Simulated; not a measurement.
# NO (nitric oxide): U-wB97X/STO-3G

Aim: the energy change on altering one bond length of NO (nitric oxide) at U-wB97X/STO-3G, from 2 runs. 

The results are computed with an electronic-structure code.

43 further runs of the same task are left out: 3 that didn't finish, 40 set aside as unsound or not needed.

**Experimental background.**

Nitric oxide is a stable gaseous radical with a regular $^2\Pi$ ground state, the $^2\Pi_{1/2}$ component lying below $^2\Pi_{3/2}$ [1]. Its electric dipole moment is small, $0.15872 \pm 0.00002$ D, a value quoted from earlier work [1].

The rotational and fine-structure constants come from high-resolution spectroscopy, with $1\sigma$ uncertainties. A joint fit to several isotopologues gives $Y_{01} = 51111.1842 \pm 0.0011$ MHz for $^{14}$N$^{16}$O [1]. This Dunham coefficient is close to, but not identical with, the Born–Oppenheimer equilibrium rotational constant. The same fit gives an equilibrium spin-orbit constant of $3695477.03 \pm 0.21$ MHz [1]. For $^{14}$N$^{18}$O in its vibrational ground state, terahertz measurements at room temperature on gas enriched to 97% in $^{18}$O give $3691991.767 \pm 0.053$ MHz [1]. The two differ by about 3485 MHz, mostly because the second is averaged over zero-point vibration; a calculation at the equilibrium bond length is therefore better compared with the first.

The magnetic hyperfine constants of $^{14}$N, measured in $^{14}$N$^{18}$O ($v=0$), are $a = 84.214 \pm 0.039$ MHz for the nuclear spin-orbital term, $b_F = 22.425 \pm 0.14$ MHz for the Fermi contact term, and $c = -58.871 \pm 0.2$ MHz and $d = 112.585 \pm 0.011$ MHz for the dipolar terms [1]. For $^{17}$O, the joint fit gives $a = -173.0583 \pm 0.01$ MHz, $b_F = -35.460 \pm 0.11$ MHz, $c = 92.871 \pm 0.17$ MHz and $d = -206.1216 \pm 0.007$ MHz [1]. All four signs are reversed between the nuclei, as their magnetic moments have opposite signs.

The quadrupole coupling constants of $^{14}$N in $^{14}$N$^{18}$O are $eQq_1 = -1.837 \pm 0.027$ MHz (axial) and $eQq_2 = 23.76 \pm 0.74$ MHz (perpendicular) [1]. The corresponding $^{17}$O values are $-1.425 \pm 0.047$ MHz and $-30.02 \pm 1.6$ MHz [1].

At the nitrogen K-edge, the static soft X-ray absorption spectrum of the gas, recorded with a high-harmonic source, has a strong peak at 399.8 eV and weak peaks around 407.5 eV [2]. They are assigned, with the help of ab initio calculations, to excitation of a nitrogen 1s electron into the $2\pi$ orbital and into Rydberg orbitals, respectively [2]. The measured spectrum agrees well with a synchrotron reference [2].

Sources

[1] "Terahertz spectroscopy of N$^{18}$O and isotopic invariant fit of several nitric oxide isotopologs" (2014, arXiv:1412.4974)
[2] "Real-time observation of electronic, vibrational, and rotational dynamics in nitric oxide with attosecond soft X-ray pulses at 400 eV" (2019, arXiv:1904.10456)

The runs below aren't set against these values.

## Step 1: The molecule

NO: 2 atoms, total charge 0, spin state doublet. SMILES: `[N]=O`. The coordinates come from a GFN2-xTB relaxation.

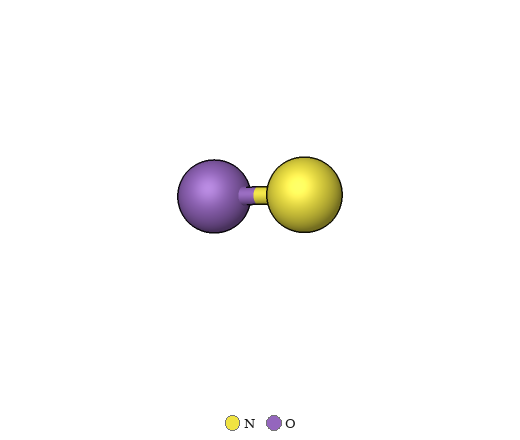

The structure, seen from a chosen angle (nitrogen yellow, oxygen purple).

## Step 2: The energy at U-wB97X/STO-3G

The input, run.yaml:

```yaml
crystal:
  periodic: [false, false, false]
  atoms:
    - {symbol: N, position_ang: [-0.490230, 0.179450, -0.247330]}
    - {symbol: O, position_ang: [0.490230, -0.179450, 0.247330]}
basis:
  gaussian:
    orbitals: STO-3G
magnetization:
  spin_polarized: true
  initial_magnetization: 1
accuracy: high
hamiltonian:
  xc: {name: wB97X}
```

Launch:

```bash
$ dft run run.yaml --threads 1 --pin off --max-ram 2610MiB --events-out events.jsonl --progress --plain --runs-dir runs
```

Output:

```text
Warning: RAYON_NUM_THREADS=1 ignored (pool sized by the plan → 1); use --threads N
Functional definition: wB97X
  name "wB97X"
  parameter omega = 0.3/bohr
  parameter cx = 0.157706
  parameter cx1 = 0.726479
  parameter cx2 = 1.04760
  parameter cx3 = -5.70635
  parameter cx4 = 13.2794
  parameter css1 = -4.33879
  parameter css2 = 18.2308
  parameter css3 = -31.7430
  parameter css4 = 17.2901
  parameter cos1 = 2.37031
  parameter cos2 = -11.3995
  parameter cos3 = 6.58405
  parameter cos4 = -3.78132
  exchange = spin_sum(e_x_unif_sr(omega)*poly(b97_u_x, 1 - cx, cx1, cx2, cx3, cx4)) + cx*exact_x_sr(omega)
      + exact_x_lr(omega)
  correlation = spin_sum(e_c_pw_same_spin*poly(b97_u_same, 1, css1, css2, css3, css4))
      + integral(e_c_pw_opposite_spin*poly(b97_u_opposite, 1, cos1, cos2, cos3, cos4))
149 factors; integrals over basis functions are off by at most 2.3e-8 eV
82 factors; integrals over basis functions are off by at most 4.0e-10 eV
mean field evaluation 1: about -3486.0341 eV, gradient 5.6e0 eV
mean field evaluation 2: about -3486.1774 eV, gradient 2.9e0 eV
mean field evaluation 4: about -3486.2200 eV, gradient 1.9e-1 eV
mean field evaluation 8: about -3486.2051 eV, gradient 1.3e-2 eV
mean field evaluation 16: about -3486.2051 eV, gradient 4.0e-8 eV
mean field -3486.20507760 eV, -128.1156735671 hartree, gradient 5.2e-8 eV, S^2 0.750788; 0 other end points of the search recorded, 0 dependent functions left out
reference -3486.20507709 eV, -128.1156735483 hartree; 8, 7 occupied and 2, 3 virtual orbitals, 149 factors
Total energy: -3486.20507709 eV, -128.1156735483 hartree
```

It took 2.8 s on 1 thread of Arm Neoverse V1, shared host; peak memory 0.2 GiB.

## Step 3: The distorted shape at the same level

The input, in.yaml:

```yaml
crystal:
  periodic: [false, false, false]
  atoms:
    - {symbol: "N", position_ang: [-0.735371, 0.269185, -0.371008]}
    - {symbol: O, position_ang: [0.490230, -0.179450, 0.247330]}
basis:
  gaussian:
    orbitals: STO-3G
magnetization:
  spin_polarized: true
  initial_magnetization: 1
hamiltonian:
  xc: {name: wB97X}
accuracy: high
```

Launch:

```bash
$ dft run in.yaml --threads 1 --pin off --max-ram 2610MiB --events-out events.jsonl --progress --plain --runs-dir runs
```

Output (excerpt; [...] marks lines left out):

```text
Warning: RAYON_NUM_THREADS=1 ignored (pool sized by the plan → 1); use --threads N
[... 2 set-up lines as earlier in the session ...]
[...]
      + exact_x_lr(omega)
[...]
      + integral(e_c_pw_opposite_spin*poly(b97_u_opposite, 1, cos1, cos2, cos3, cos4))
149 factors; integrals over basis functions are off by at most 3.9e-8 eV
84 factors; integrals over basis functions are off by at most 6.1e-10 eV
[...]
mean field -3485.08678723 eV, -128.0745771541 hartree, gradient 2.6e-8 eV, S^2 1.172770; 0 other end points of the search recorded, 0 dependent functions left out
reference -3485.08678676 eV, -128.0745771369 hartree; 8, 7 occupied and 2, 3 virtual orbitals, 149 factors
Total energy: -3485.08678676 eV, -128.0745771369 hartree
```

It took 3.3 s on 1 thread of Arm Neoverse V1, shared host; peak memory 0.2 GiB.

## Step 4: What came out

Level: U-wB97X/STO-3G.

| quantity | value |
| --- | --- |
| first shape: total energy | -128.11567 Eh |
| first shape: ⟨S²⟩ | 0.751 |
| distorted shape: total energy | -128.07458 Eh |
| distorted shape: ⟨S²⟩ | 1.173 |
| energy change with the N1–O2 bond stretched from 1.155 to 1.444 Å | 1.118 eV |

With the N1–O2 bond stretched from 1.155 to 1.444 Å the energy rises by 1.12 eV (108 kJ/mol). The first shape isn't relaxed at this level, so the change isn't measured from a minimum. The minimal basis adds a large error of its own. ⟨S²⟩ (distorted shape) is 1.17 where a pure doublet has 0.75: the reference is spin-contaminated.
